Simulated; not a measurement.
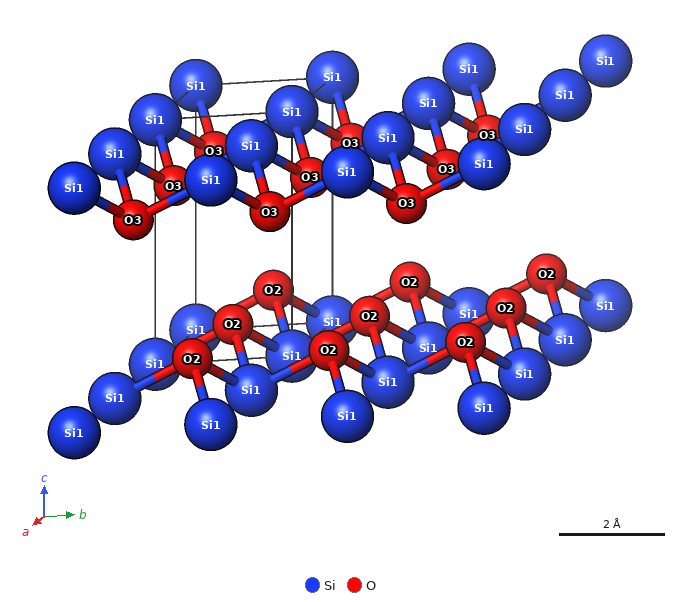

**Figure 1.** The structure (ball-and-stick view of the cell of the calculation, repeated 3 × 3 × 1, seen slightly off an axis; atoms are numbered from 1 in the order of the input).

**Single-point calculation, with input and output: SiO2**

System: SiO2 (P-3m1, 3 atoms in the cell).
Method: DFT r2SCAN, scalar-relativistic, plane waves, PAW, no spin polarisation.

The structure was made by swapping elements on the sites of another compound; it need not be a known phase. It belongs to a series of runs on one base structure; here: band edges sought over the zone. Figures and captions count atoms from 1; the log counts them from 0 in places.

## The program's output
```
Engine: dft, x86_64-unknown-linux-gnu
Pseudopotentials: kind: paw
Pseudopotential: Si, paw, valence charge 4, recommended cutoff 500 eV (meta_gga), Si.paw
Pseudopotential: O, paw, valence charge 6, recommended cutoff 500 eV (meta_gga), O.paw
Functional definition: r2SCAN
  parameter k0 = 0.174
  parameter k1 = 0.065
  parameter a1 = 4.9479
  exchange = r2scan_x(k0 = k0, k1 = k1, a1 = a1)
  correlation = r2scan_c
Crystal: 3 atoms, lattice volume = 29.811 Å³
Basis set: ecut = 500 eV, 749 PW (Γ), exchange–correlation on 80×80×144 points (64 copies of the dense FFT grid, shifted against one another)
Bands: 12, of which v1, the nominal top of the filled ones, is band 8 counted from 1 (7 counted from 0)
Symmetry: 12 space group operations
Space group: P-3m1 (ITA 164), of the structure as read, at distance tolerance 3.1e-5 Å
k-points: 100 of 864
Non-local potential: Si, projectors of the file, l = 0: 2, l = 1: 2, l = 2: 2
Non-local potential: O, projectors of the file, l = 0: 2, l = 1: 2, l = 2: 1
PAW form: soft (Blöchl's): semilocal exchange-correlation on the pseudo side does not see the compensation charge
PAW frozen core: Si, regenerated for the run's functional (the file was generated under x = pbe(κ = 0.804, μ = 0.2195149727645171), c = pbe(β = 0.06672455060314922))
PAW frozen core: O, regenerated for the run's functional (the file was generated under x = pbe(κ = 0.804, μ = 0.2195149727645171), c = pbe(β = 0.06672455060314922))
PAW one-centre angular grid: Si, 302 points (default); XC on 160 Gauss nodes
PAW one-centre angular grid: O, 302 points (default); XC on 160 Gauss nodes
Initial density: read from a saved state, or passed on in memory by an earlier SCF of this step, an earlier step, the calling program or the single point that the run made first
Initial wavefunctions: pseudopotential atomic-orbital guess
Functional: x = r2scan, c = r2scan; τ floored in thin density (d = 2e-4 eV/Å³)
iter 1 solved again at ethr=5.38e-7 eV; its pass at ethr=3.10e-3 eV (dr2=8.60e-5 eV) is discarded
SCF iter   1: F=—  HF=-1779.102535 eV  |F-HF|=—  |Δ(HF+E_count)|=         —  Δρ=1.97e-6  dr2=8.23e-10  dr2_τ=1.18e-10  ethr=5.38e-7  ⟨swp⟩=3.1  Hψ=12813  notcnv=0
eigensolver tolerance schedule: the retry pair's looser diagonalisation over-reported the residual by 104532.17 of it (diagonalisation noise at an unbounded share of the residual, at the tolerance the schedule requests for it); recorded, not acted on — ethr = c·dr2/N_el stays at c = 1.0e-1
preconditioner: auto → none  [insulator: Δε(μ)=7.345 eV  Ē_g=20.255 eV  σ=0.020 eV  W_gap=1.00  n_scr=2 (ndim 8)  ℏωp=27.2 eV  f_vac=0.146  D(μ)=0.00/eV (n_scr^D=0)  ε∞_Penn≈2.8]
SCF iter   2: F=-1779.102535 eV  HF=-1779.102535 eV  |F-HF|=6.19e-10  |Δ(HF+E_count)|=   3.51e-8  Δρ=2.02e-6  dr2=8.60e-10  dr2_τ=1.67e-10  ethr=5.14e-12  ⟨swp⟩=8.2  Hψ=6860  notcnv=0
SCF 1 converged in 2 iterations: F = -1779.102535 eV  dr2 = 8.60e-10
  greatest PAW one-centre occupation: 0.873 electrons in one spin orbital (limit 2), on the O atom at site 2 (counted from 0), in its partial waves of l = 0
NSCF: frozen V_eff on 34 k-points
NSCF: frozen V_eff on 34 k-points
NSCF: frozen V_eff on 34 k-points
NSCF: frozen V_eff on 22 k-points
NSCF: frozen V_eff on 5 k-points
NSCF: frozen V_eff on 23 k-points
NSCF: frozen V_eff on 8 k-points
NSCF: frozen V_eff on 23 k-points
NSCF: frozen V_eff on 8 k-points
NSCF: frozen V_eff on 19 k-points
NSCF: frozen V_eff on 10 k-points
NSCF: frozen V_eff on 7 k-points
NSCF: frozen V_eff on 3 k-points
SCF converged after 2 iterations
Free energy (F): -1779.102535 eV
Harris-Foulkes:  -1779.102535 eV  (|F-HF|=6.19e-10)
Internal energy: -1779.102535 eV  (E = F + TS)
E sigma→0 (E₀):  -1779.102535 eV
Fermi energy:    8.614527 eV
--- Per-component energies (eV) ---
  E_band       = -42.019950
  E_kinetic    = 408.648935
  E_local      = -950.854272  (includes V_loc(G=0)·N_el)
  E_nonlocal   = 115.826014
  E_hartree    = 356.734331
  E_xc         = -201.999199
  E_vxc        = -267.410569  (∫ρ·V_xc dr)
  E_paw        = -840.699308  (= ΣΔE_a)
  E_vpaw       = -78.157897  (= ΣTr[D̂ρ^β])
  E_aug_tail   = 0.002025  (compensation charges beyond the density's cutoff)
  E_vtau       = 16.458148  (kinetic-family band-sum trace: ∫τ·v_τ [+ j·A + Jᵃ·Aᵃ] dr)
  E_ewald      = -666.620747
  E_core_change = -0.140315  (= ΣΔE_core)
  E_smearing   = -0.000000  (= −TS)
  E_closure    = 0.000000  (closes the sum)
  Σ components = -1779.102535   (vs F -1779.102535, Δ=0.00e0)
--- Forces (eV/Å), atoms counted from 1 ---
  atom   1  Si    -0.00000000    -0.00000000     0.00000000
  atom   2  O     -0.00000000     0.00000000     0.00283541
  atom   3  O      0.00000000    -0.00000000    -0.00283541
  max |Σ_I F_I| component: 2.62e-31 eV/Å
--- Stress (GPa, compression-positive) ---
        0.024995       0.000000      -0.000000
        0.000000       0.024995       0.000000
       -0.000000       0.000000       0.022930
  P = ⅓ Tr σ = 0.0243 GPa (0.243 kbar)
--- Band table (eV; the first three rows and the last of 100) ---
  k-point 0: bands = ["-17.5931", "-13.6291", "-0.3385", "2.5943", "2.5943", "3.8046", "3.8046", "4.5890", "12.2871", "14.4323", "18.6763", "19.6784"]
  k-point 1: bands = ["-17.5842", "-13.6523", "-0.1899", "2.5969", "2.5969", "3.8021", "3.8021", "4.3578", "12.5137", "14.4292", "18.4069", "19.6683"]
  k-point 2: bands = ["-17.5662", "-13.6989", "0.1498", "2.6021", "2.6021", "3.7970", "3.7970", "3.8656", "13.0086", "14.4052", "17.8483", "19.6484"]
  k-point 99: bands = ["-13.8986", "-13.8986", "-3.1510", "-1.1253", "-1.1253", "0.6047", "4.1481", "4.1481", "16.9599", "19.5353", "20.0953", "20.0953"]
```

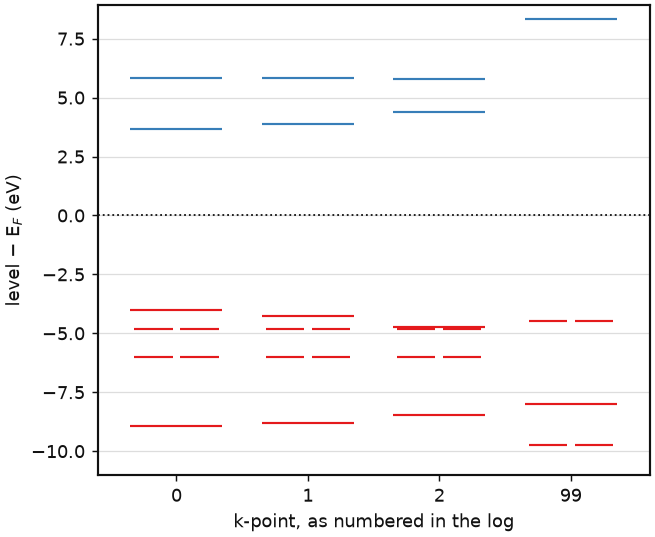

**Figure 2.** Kohn–Sham levels near the Fermi level (dotted) at the few k-points that the log prints; levels within 0.02 eV of each other stand side by side. Among these points the highest filled and lowest empty levels are 7.70 eV apart; the gap on the full mesh, 7.35 eV, has an edge at a point that isn't printed.

This output came from the following input.

## Input file
```yaml
crystal:
  lattice:
    - [2.6730314428, 0.0, 0.0]
    - [-1.3365157214, 2.3149131346, 0.0]
    - [0.0, 0.0, 4.8177010549]
  atoms:
    - { symbol: Si, position: [0.0, 0.0, 0.0] }
    - { symbol: O, position: [0.3333333333, 0.6666666667, 0.1872801765] }
    - { symbol: O, position: [0.6666666667, 0.3333333333, 0.8127198235] }
basis:
  ecutwfc: 500
kpoints:
  mp_grid: { grid: [12, 12, 6] }
  band_path: { path: [VBM, CBM], npoints: 2 }
hamiltonian:
  xc: r2scan
scf:
  occupations: { method: gaussian, width: 0.02 }
output:
  forces: true
  stress: true
  eigenvalues: true
checkpoint:
  read: start.run
  write: ck
  compress: false
  write_wavefunctions: false
  write_every: 100000
```

Launch command:
```bash
dft run input.yaml --threads 1 --pin off --max-ram 2560MiB --backend cpu --events-out ev --progress --plain --runs-dir out
```

## Key numbers

```json
{"quantity": "outcome", "value": "converged"}
{"quantity": "space group (tolerance 0.01 Å)", "value": "P-3m1 (164)"}
{"quantity": "electrons treated", "value": "16"}
{"quantity": "free energy", "value": "−1779.1025 eV"}
{"quantity": "Fermi energy", "value": "8.615 eV"}
{"quantity": "gap on the k-point mesh", "value": "7.35 eV"}
{"quantity": "gap on the band path", "value": "7.33 eV"}
{"quantity": "pressure", "value": "0.02 GPa"}
{"quantity": "largest force (length of the vector)", "value": "0.003 eV/Å"}
{"quantity": "hardware", "value": "1 thread of Intel Xeon @ 2.70GHz, 189 GiB of memory available, shared host"}
{"quantity": "wall time", "value": "7 s"}
{"quantity": "peak memory", "value": "0.41 GiB"}
```
